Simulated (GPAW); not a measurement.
Consider MnH2O2 (Cm).

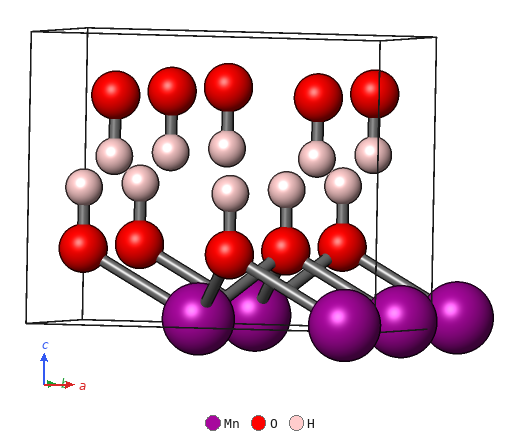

The structure (manganese purple, oxygen red, hydrogen pink). 1×2×1 conventional cells are drawn. Some periodic images of atoms are drawn too.

```xyz
5
Lattice="2.8706 -1.6586 0.0000 2.8706 1.6586 0.0000 -0.0087 0.0000 4.6265" Properties=species:S:1:pos:R:3 pbc="T T T"
Mn    5.2409    0.0000    0.1030
O     1.4021    0.0000    3.6560
O     3.3234    0.0000    1.1745
H     1.3977    0.0000    2.6886
H     3.3183    0.0000    2.1416
```

Absorber: atom 3, with 1 H at 0.97 Å and 3 Mn at 2.19 Å (distorted tetrahedral, site symmetry m). Method: GPAW, LDA + U (Mn 5 eV), full core hole (charged cell), 15-atom cell with 5.7 Å between holes, 3×3×3 k points, dipole transitions, Gaussian full width 0.9 eV up to 4 eV, rising linearly to 3.5 eV at 25 eV.

Q: What does the O K edge look like?

Main maxima up to 24 eV above the zero (height): 3.6 eV (2.25), 5.3 eV (2.84), 13.1 eV (0.72) and 21.5 eV (1.04). A K edge sees empty p states; the first features are O p mixed into the empty d states of the Mn neighbours, and the broad ones above probably into the cations' higher empty bands. The total-energy difference plus the lowest empty eigenvalue puts the zero at 526.46 eV. The functional and the charged cell's background leave an error in such absolute values: in the free atom LDA prices this hole 4.1 eV below PBE (computed apart), and PBE is itself good to a few eV.

The O K spectrum (energy from the lowest empty level; intensity scaled to a mean of 1 over the first 20 eV; polarised curves are means over the symmetry-equivalent atoms):

```csv
E (eV),isotropic,ε ∥ x,ε ∥ z
-2.0,0.00,0.00,0.00
-0.5,0.00,0.00,0.01
1.0,0.23,0.06,0.56
2.5,0.92,0.22,2.31
4.0,1.84,1.56,2.40
5.5,2.73,2.17,3.86
7.0,1.61,1.50,1.85
8.5,1.04,0.90,1.31
10.0,0.79,0.60,1.17
11.5,0.63,0.60,0.70
13.0,0.72,0.93,0.29
14.5,0.53,0.63,0.33
16.0,0.50,0.43,0.66
17.5,0.71,0.48,1.16
19.0,0.86,0.54,1.49
20.5,1.00,0.78,1.43
22.0,1.03,1.05,0.97
23.5,0.93,1.12,0.55
25.0,0.85,1.07,0.40
26.5,0.83,1.00,0.49
28.0,0.76,0.81,0.65
29.5,0.66,0.64,0.71
31.0,0.68,0.62,0.79
```

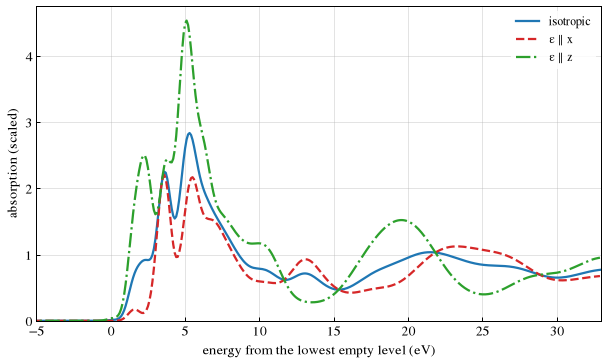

The O K edge.

The hole lies in one spin channel, while the script sums the empty states of both and takes the lower zero; where the two channels are split, this blurs and shifts the curve. The crystal has 2 inequivalent O sites and not all are shown here, while a measurement adds them all. The spins start ferromagnetically in a simple order, which needn't be the measured one; gap and edge can depend on it. The holes are only 5.7 Å apart, so the shape is probably not converged with cell size; no larger cell was run here. The mesh is coarse (0.45 Å⁻¹ between points), so small maxima may be mesh ripples. The structure is a computed Materials Project entry and may be a hypothetical form.

Wall times of the underlying runs (GPAW, LDA+U, spin-polarised, MnH2O2, cutoff 500 eV), all on 4 MPI ranks of Intel Xeon Platinum 8488C (Sapphire Rapids), shared host:

| run | atoms | k-mesh | spectrum's k-mesh | empty bands | core hole | wall time |
| --- | --- | --- | --- | --- | --- | --- |
| SCF | 5 | 9×9×6 | – | – | – | 32 s |
| core-level spectrum | 15 | 3×3×3 | 3×3×3 | 97 | FCH | 83 s |

[Banner, clock and machine lines of the logs are left out without a mark of their own.]

[Logs are printed without paths, hosts, clocks, repeated set-up lines and the standing remarks that a program may print on its own settings, such as how far it seeks lower states.]

[Hosts, paths, dates, database ids (printed as entryN), source tags and the programs' standing remarks are cut or masked in the printed files.]

[Lists of maxima count a maximum above −3 eV only where it reaches 4 % of the highest in the window and stands out from its surroundings by 2 % of it (1.5 % where it reaches 55 %); shoulders and weaker maxima are passed over, and of the rest the first, up to two pre-edge ones and the few strongest are named.]
